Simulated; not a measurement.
## Single-point calculation, with input and output: AlLiBH3

AlLiBH3, computed with RKS B3LYP-D4/def2-TZVPP.

The geometry comes from this level: PBE0-D4/def2-TZVP.

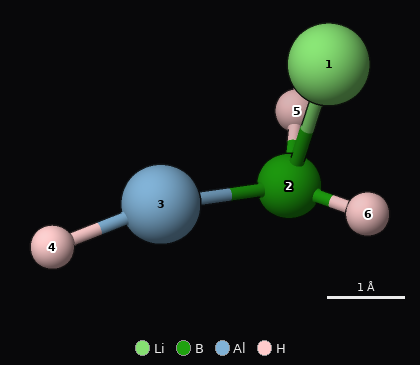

Figure 1. The structure as given in the input (ball-and-stick view, seen at a tilt; atoms are numbered from 1 in the order of the input). Sticks mark near contacts.

The input
```yaml
crystal:
  periodic: [false, false, false]
  atoms:
    - {symbol: Li, position_ang: [-1.159706, 1.062237, 0.836648]}
    - {symbol: B, position_ang: [0.688234, 0.204508, 0.198950]}
    - {symbol: Al, position_ang: [-0.308879, -1.075342, -0.896845]}
    - {symbol: H, position_ang: [-0.648247, -2.268621, -1.893143]}
    - {symbol: H, position_ang: [0.734108, 1.362095, -0.179749]}
    - {symbol: H, position_ang: [0.670371, 0.045894, 1.407527]}
basis:
  gaussian: {orbitals: def2-TZVPP}
hamiltonian: {xc: {name: B3LYP}, dispersion: d4}
```

Run as:
```bash
dft run in.yaml --threads 2 --pin off --events-out ev --progress --plain --max-ram 4352MiB
```

What the program printed
```
Functional definition: B3LYP
  name "B3LYP"
  cite "Stephens, Devlin, Chabalowski & Frisch, J. Phys. Chem. 98, 11623 (1994) doi:10.1021/j100096a001"
  cite "Becke, Phys. Rev. A 38, 3098 (1988) doi:10.1103/PhysRevA.38.3098"
  cite "Lee, Yang & Parr, Phys. Rev. B 37, 785 (1988) doi:10.1103/PhysRevB.37.785"
  cite "Vosko, Wilk & Nusair, Can. J. Phys. 58, 1200 (1980) doi:10.1139/p80-159"
  parameter a0 = 0.2
  parameter ax = 0.72
  parameter ac = 0.81
  exchange = (1 - a0 - ax)*slater_x + ax*b88_x + a0*exact_x
  correlation = (1 - ac)*vwn_rpa_c + ac*lyp_c
784 factors; their error is unknown
mean field evaluation 1: about -7514.0475 eV, gradient 5.8e1 eV
mean field evaluation 2: about -7469.2494 eV, gradient 9.8e1 eV
mean field evaluation 4: about -7526.1691 eV, gradient 6.7e0 eV
mean field evaluation 8: about -7526.3903 eV, gradient 2.3e-1 eV
mean field evaluation 16: about -7526.3949 eV, gradient 3.0e-5 eV
mean field -7526.39489489 eV, -276.5899108135 hartree, gradient 3.0e-5 eV, S^2 0.000000; 0 other end points of the search recorded, 0 dependent functions left out
reference -7526.39515246 eV, -276.5899202792 hartree; 12, 12 occupied and 122, 122 virtual orbitals, 784 factors
Total energy: -7526.53558625 eV, -276.5950811258 hartree
```

Key numbers

| quantity | value |
| --- | --- |
| outcome | converged |
| total energy | −7526.5356 eV |
| mean-field energy | −7526.3952 eV |
| dispersion energy | −0.1404 eV |
| SCF solution under orbital rotations | stable |
| hardware | 2 threads of Arm Neoverse V1, 23 GiB of memory available, shared host |
| wall time | 2 s (CPU time 3.5 s) |
| peak memory | 0.19 GiB |
